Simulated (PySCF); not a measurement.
# Aziridine (C2H5N): electronic excitations at several levels of theory

How much do the electronic excitations of Aziridine (C2H5N) (`C1CN1`) depend on the level of theory, and what does each level cost?

Computed with PySCF 2.14.0, with density-fitted response routines of our own, on a single molecule in the gas phase. Atoms count from 0, in the outputs and in this text.

**The experiment to reproduce.**

NIST CCCBDB Release 22 (SRD 101), experimental dipoles reports, for the gas: dipole moment 1.89 D.

The results are compared with them further down.

## (1) The molecule as given

8 atoms, charge 0, multiplicity 1; geometry from: MMFF94s.

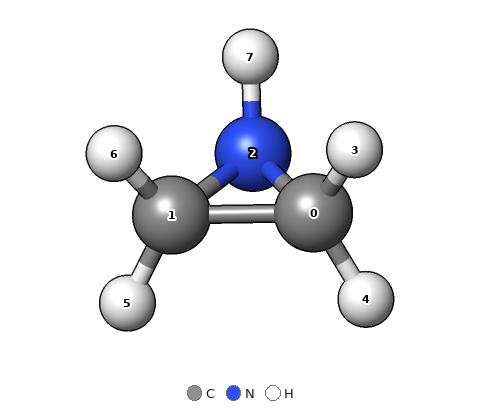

The starting geometry (carbon grey, nitrogen blue, hydrogen white), atoms numbered; sticks join atoms by distance.

## (2) Optimising the geometry at PBE0-D3(BJ)/def2-SVP

Job settings and geometry (Å):

```
{"job": {"xc": "PBE0", "basis": "def2-SVP", "d3": "d3bj", "grid": 1, "kind": "geom"}, "charge": 0, "multiplicity": 1}
C      0.793811    -0.067725     0.025245
C     -0.659974    -0.446958    -0.004757
N     -0.201808     0.818484    -0.566972
H      1.231876     0.247903     0.963271
H      1.464783    -0.558170    -0.668858
H     -0.978660    -1.195563    -0.719284
H     -1.232243    -0.394885     0.912419
H     -0.417785     1.596914     0.058936
```

On the command line:

```bash
$ OMP_NUM_THREADS=1 python probes_run.py task.json out
```

One launch serves the whole session: the jobs run in the order shown.

The log of the run:

```text
step   0  E = -133.66580896  max force = 0.026370
step   1  E = -133.64902023  max force = 0.056142
step   2  E = -133.65998084  max force = 0.036499
step   3  E = -133.66623521  max force = 0.014415
step   4  E = -133.66713592  max force = 0.007658
step   5  E = -133.66733729  max force = 0.002082
step   6  E = -133.66736461  max force = 0.000559
step   7  E = -133.66736726  max force = 0.000174
optimisation converged
```

Run time: 7.5 s. Hardware: 1 thread of Arm Neoverse V2, shared host; peak memory 0.29 GiB.

Step by step: (the energy doesn't fall at every step)

| step | energy from step 0 (eV) | largest force component (eV/Å) |
| --- | --- | --- |
| 0 | 0.0000 | 1.3560 |
| 1 | 0.4568 | 2.8869 |
| 2 | 0.1586 | 1.8769 |
| 3 | -0.0116 | 0.7412 |
| 4 | -0.0361 | 0.3938 |
| 5 | -0.0416 | 0.1071 |
| 6 | -0.0423 | 0.0287 |
| 7 | -0.0424 | 0.0089 |

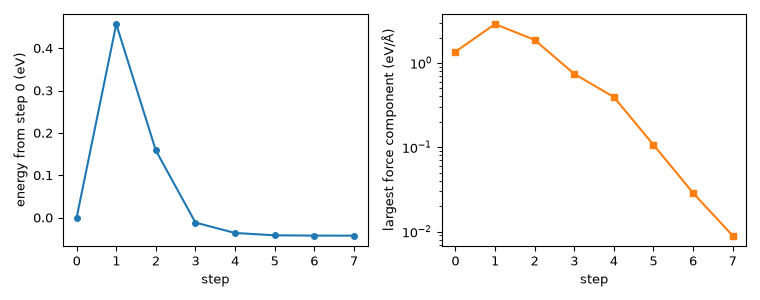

Energy and force, step by step.

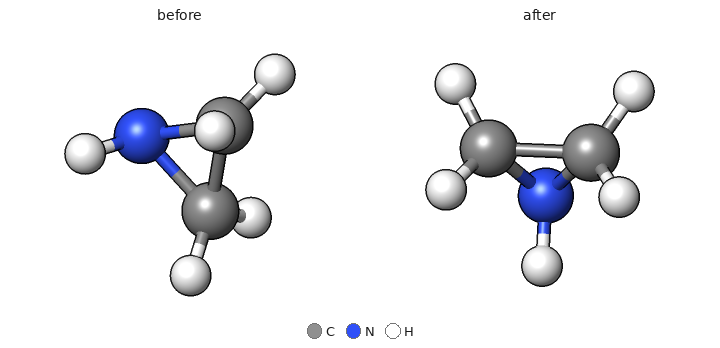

Before and after, at one scale.

Distances of close pairs at the start and the end, largest changes first:

```csv
bond,before (Å),after (Å),change (Å)
C0–C1,1.503,1.479,-0.024
C1–H6,1.082,1.096,+0.014
C0–H3,1.082,1.096,+0.014
C0–H4,1.083,1.095,+0.013
C1–H5,1.083,1.095,+0.013
C1–N2,1.459,1.452,-0.006
C0–N2,1.459,1.452,-0.006
N2–H7,1.022,1.019,-0.003
```

The final coordinates are the input of the step that follows.

```
                         at the end point                   value
  point group (found at 0.08 Å tolerance)                      Cs
rotational constants (GHz, main isotopes)  23.356, 21.240, 13.628
                        dipole moment (D)                    1.69
```

## (3) Ultraviolet spectrum: PBE0/6-31G*

Job settings and geometry (Å):

```
{"job": {"kind": "uv", "xc": "PBE0", "basis": "6-31G*"}, "charge": 0, "multiplicity": 1}
C     -0.062142     0.776421    -0.073790
C      0.530979    -0.571163     0.062763
N     -0.779083    -0.397732    -0.539446
H     -0.396509     1.282370     0.839609
H      0.289905     1.455549    -0.857984
H      1.324452    -0.894737    -0.619729
H      0.605912    -0.996290     1.070669
H     -1.513554    -0.654402     0.117906
```

Level: TDDFT PBE0/6-31G*, vertical, gas phase, core orbitals frozen in the response.

The log of the run:

```text
coarse grid: 6336 points
cycle   1  E = -133.7638208209  dE =  3.303e-01  |g| = 2.786e-01  |ddm| = 2.446e+00
cycle   2  E = -133.7626596220  dE =  1.161e-03  |g| = 3.032e-01  |ddm| = 6.126e-01
cycle   3  E = -133.7840361522  dE = -2.138e-02  |g| = 4.689e-02  |ddm| = 3.131e-01
cycle   4  E = -133.7844345443  dE = -3.984e-04  |g| = 1.639e-02  |ddm| = 4.109e-02
cycle   5  E = -133.7844942092  dE = -5.966e-05  |g| = 3.265e-03  |ddm| = 1.460e-02
cycle   6  E = -133.7844966410  dE = -2.432e-06  |g| = 3.497e-04  |ddm| = 2.962e-03
final grid: 60272 points
cycle   7  E = -133.7573671952  dE = -1.172e-05  |g| = 6.522e-03  |ddm| = 1.399e-02
cycle   8  E = -133.7573643125  dE =  2.883e-06  |g| = 7.528e-03  |ddm| = 1.283e-02
cycle   9  E = -133.7573780653  dE = -1.375e-05  |g| = 5.552e-04  |ddm| = 6.784e-03
cycle  10  E = -133.7573781286  dE = -6.327e-08  |g| = 1.673e-04  |ddm| = 5.063e-04
cycle  11  E = -133.7573781345  dE = -5.916e-09  |g| = 1.395e-05  |ddm| = 1.285e-04
cycle  12  E = -133.7573781345  dE = -5.036e-11  |g| = 2.994e-06  |ddm| = 2.222e-05
converged SCF energy = -133.7573781345

Static polarisability (au): isotropic 26.194, principal 22.808 26.168 29.605

Singlet excitations
state   eV       nm        f      main configurations
  1   7.7080    160.9   0.00590   H->L 0.98
  2   9.1429    135.6   0.04983   H->L+1 0.97
  3   9.2528    134.0   0.05947   H->L+2 0.93
  4   9.6821    128.1   0.04269   H->L+3 0.90
  5  10.0194    123.7   0.00004   H->L+4 0.93
  6  10.1889    121.7   0.07934   H-1->L 0.95
  7  10.4772    118.3   0.00002   H-2->L 0.97
  8  11.3817    108.9   0.04043   H-3->L 0.95
  9  11.4515    108.3   0.02856   H-1->L+1 0.95
 10  11.6750    106.2   0.00142   H-2->L+1 0.47, H-1->L+2 0.36, H-2->L+3 0.10

Triplet excitations (Tamm-Dancoff, eV): 7.2239 8.0417 8.6276 9.0103
```

It took 1.9 s on 1 thread of Arm Neoverse V2, shared host; peak memory 0.32 GiB.

Frontier orbitals and where they lie:

```
orbital      eV                      atoms
 HOMO−3  -10.33  C0 26 %, C1 26 %, H3 13 %
 HOMO−2   -9.69  N2 51 %, C1 20 %, C0 20 %
 HOMO−1   -9.26  C0 32 %, C1 32 %, N2 20 %
   HOMO   -6.90  N2 69 %, C0 11 %, C1 11 %
   LUMO    2.52  H7 33 %, N2 17 %, H6 14 %
 LUMO+1    3.72  H5 22 %, H4 22 %, C0 19 %
 LUMO+2    3.99  C0 38 %, C1 38 %, N2 16 %
```

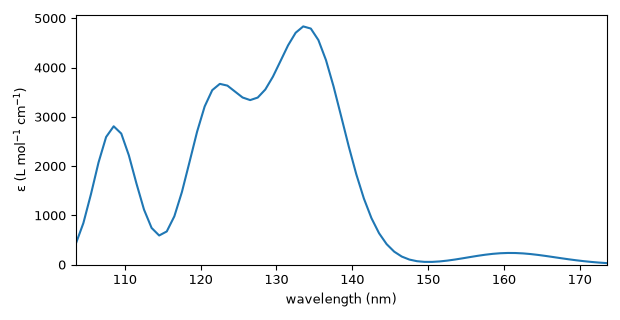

Absorption spectrum: each of the 10 states is a Gaussian band of 0.4 eV half-width at 1/e. Beyond the last state computed it falls off for lack of states.

Ground-state properties from the same run:

```
           property  computed  measured
  dipole moment (D)      1.77      1.89
polarisability (Å³)      3.88         –
 HOMO–LUMO gap (eV)      9.42         –
      −ε(HOMO) (eV)      6.90         –
```

Measured: gas; NIST CCCBDB Release 22 (SRD 101), experimental dipoles.

## (4) TDDFT and polarisability: PBE0/def2-SVP

Same as in step 3 but for these lines:

```diff
@@ -1,2 +1,2 @@
-{"job": {"kind": "uv", "xc": "PBE0", "basis": "6-31G*"}, "charge": 0, "multiplicity": 1}
+{"job": {"kind": "uv", "xc": "PBE0", "basis": "def2-SVP"}, "charge": 0, "multiplicity": 1}
 C     -0.062142     0.776421    -0.073790
```

Method: TDDFT PBE0/def2-SVP, vertical, gas phase, core orbitals frozen in the response.

The log of the run:

```text
coarse grid: 6336 points
cycle   1  E = -133.6317244152  dE =  3.081e-01  |g| = 2.562e-01  |ddm| = 2.716e+00
cycle   2  E = -133.6308723945  dE =  8.520e-04  |g| = 2.790e-01  |ddm| = 6.331e-01
cycle   3  E = -133.6485375913  dE = -1.767e-02  |g| = 4.754e-02  |ddm| = 3.215e-01
cycle   4  E = -133.6489613751  dE = -4.238e-04  |g| = 1.467e-02  |ddm| = 4.341e-02
cycle   5  E = -133.6490087901  dE = -4.742e-05  |g| = 3.767e-03  |ddm| = 1.466e-02
cycle   6  E = -133.6490120703  dE = -3.280e-06  |g| = 3.831e-04  |ddm| = 3.325e-03
final grid: 60272 points
cycle   7  E = -133.6641955304  dE = -1.236e-05  |g| = 6.125e-03  |ddm| = 1.767e-02
cycle   8  E = -133.6641924891  dE =  3.041e-06  |g| = 7.184e-03  |ddm| = 1.275e-02
cycle   9  E = -133.6642050032  dE = -1.251e-05  |g| = 5.322e-04  |ddm| = 7.032e-03
cycle  10  E = -133.6642050619  dE = -5.870e-08  |g| = 1.493e-04  |ddm| = 5.031e-04
cycle  11  E = -133.6642050667  dE = -4.770e-09  |g| = 1.272e-05  |ddm| = 1.390e-04
cycle  12  E = -133.6642050667  dE = -3.553e-11  |g| = 2.484e-06  |ddm| = 1.702e-05
converged SCF energy = -133.6642050667

Static polarisability (au): isotropic 26.703, principal 23.316 26.430 30.364

Singlet excitations
state   eV       nm        f      main configurations
  1   7.1408    173.6   0.00575   H->L 0.98
  2   8.3640    148.2   0.04510   H->L+1 0.99
  3   8.8566    140.0   0.04512   H->L+2 0.90, H->L+4 0.09
  4   9.0759    136.6   0.03862   H->L+3 0.94
  5   9.2930    133.4   0.01338   H->L+4 0.88, H->L+2 0.10
  6   9.5920    129.3   0.05890   H-1->L 0.97
  7   9.9808    124.2   0.00004   H-2->L 0.98
  8  10.6662    116.2   0.03673   H-3->L 0.96
  9  10.7061    115.8   0.03218   H-1->L+1 0.98
 10  10.7152    115.7   0.04600   H->L+5 0.98

Triplet excitations (Tamm-Dancoff, eV): 6.7562 7.8866 8.0069 8.5241
```

Run time: 2.4 s. Hardware: 1 thread of Arm Neoverse V2, shared host; peak memory 0.35 GiB.

In short: HOMO -6.98 eV, LUMO 1.75 eV; lowest singlet 7.14 eV.

## (5) TDDFT and polarisability: PBE0/def2-TZVP

Same as in step 4 but for these lines:

```diff
@@ -1,2 +1,2 @@
-{"job": {"kind": "uv", "xc": "PBE0", "basis": "def2-SVP"}, "charge": 0, "multiplicity": 1}
+{"job": {"kind": "uv", "xc": "PBE0", "basis": "def2-TZVP"}, "charge": 0, "multiplicity": 1}
 C     -0.062142     0.776421    -0.073790
```

Method: TDDFT PBE0/def2-TZVP, vertical, gas phase, core orbitals frozen in the response.

The log of the run:

```text
coarse grid: 6336 points
cycle   1  E = -133.8018639903  dE =  3.190e-01  |g| = 2.759e-01  |ddm| = 1.887e+00
cycle   2  E = -133.7970693163  dE =  4.795e-03  |g| = 3.289e-01  |ddm| = 5.911e-01
cycle   3  E = -133.8212340505  dE = -2.416e-02  |g| = 4.937e-02  |ddm| = 3.166e-01
cycle   4  E = -133.8216166443  dE = -3.826e-04  |g| = 2.043e-02  |ddm| = 3.590e-02
cycle   5  E = -133.8217027356  dE = -8.609e-05  |g| = 4.705e-03  |ddm| = 1.365e-02
cycle   6  E = -133.8217074840  dE = -4.748e-06  |g| = 5.475e-04  |ddm| = 2.991e-03
final grid: 60272 points
cycle   7  E = -133.8132444168  dE = -3.030e-05  |g| = 6.865e-03  |ddm| = 3.579e-02
cycle   8  E = -133.8132391766  dE =  5.240e-06  |g| = 8.392e-03  |ddm| = 1.162e-02
cycle   9  E = -133.8132552533  dE = -1.608e-05  |g| = 7.227e-04  |ddm| = 6.617e-03
cycle  10  E = -133.8132553468  dE = -9.347e-08  |g| = 2.749e-04  |ddm| = 5.392e-04
cycle  11  E = -133.8132553623  dE = -1.552e-08  |g| = 2.634e-05  |ddm| = 1.624e-04
cycle  12  E = -133.8132553624  dE = -1.453e-10  |g| = 4.792e-06  |ddm| = 2.849e-05
converged SCF energy = -133.8132553624

Static polarisability (au): isotropic 30.876, principal 28.128 30.224 34.276

Singlet excitations
state   eV       nm        f      main configurations
  1   6.8513    181.0   0.00281   H->L 0.98
  2   7.9093    156.8   0.04357   H->L+1 0.98
  3   8.3088    149.2   0.02886   H->L+2 0.98
  4   8.4922    146.0   0.06167   H->L+3 0.97
  5   9.0192    137.5   0.02454   H->L+4 0.95
  6   9.1190    136.0   0.04426   H-1->L 0.98
  7   9.5491    129.8   0.00058   H-2->L 0.98
  8  10.0794    123.0   0.04669   H-1->L+1 0.77, H->L+6 0.23
  9  10.1811    121.8   0.00275   H->L+6 0.76, H-1->L+1 0.23
 10  10.1981    121.6   0.02871   H-3->L 0.92

Triplet excitations (Tamm-Dancoff, eV): 6.5265 7.5578 7.7695 8.1045
```

It took 4.8 s on 1 thread of Arm Neoverse V2, shared host; peak memory 0.49 GiB.

In short: HOMO -7.20 eV, LUMO 1.22 eV; lowest singlet 6.85 eV.

(Continued in part 2 of 2.)
